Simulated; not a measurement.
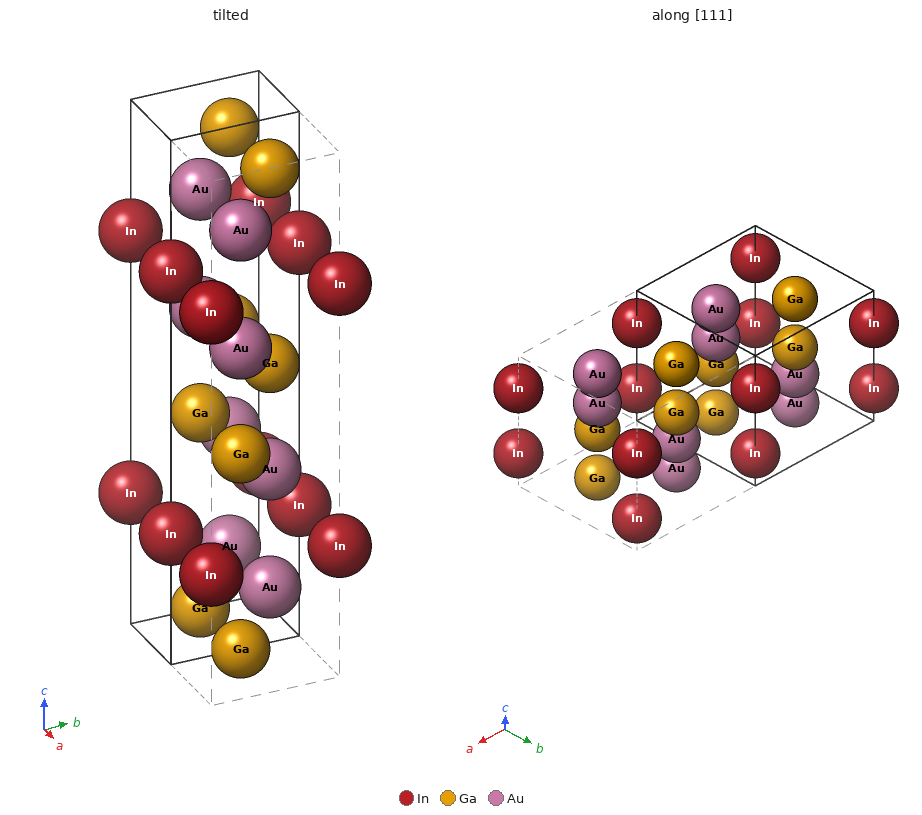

View slightly off an axis and along [111], drawn as a spheres-only model. A block of 2×1×1 cells is shown, with one conventional unit cell in solid outline.

Summary of the structure:

The material is InGa2Au2. Space group P6_3/mmc (No. 194), lattice primitive hexagonal. There are 10 atoms in the cell: 2 In, 4 Ga, 4 Au.

It goes back to a structure listed in the Materials Project. Earlier steps of the study may have refined or changed the cell and positions. The program was used for an electronic-structure calculation on it.

Timing: the PBEsol single point behind this took 25 s of wall time on one thread of Intel Xeon at 2.5 GHz (Skylake/Cascade Lake). Shared host; development build.
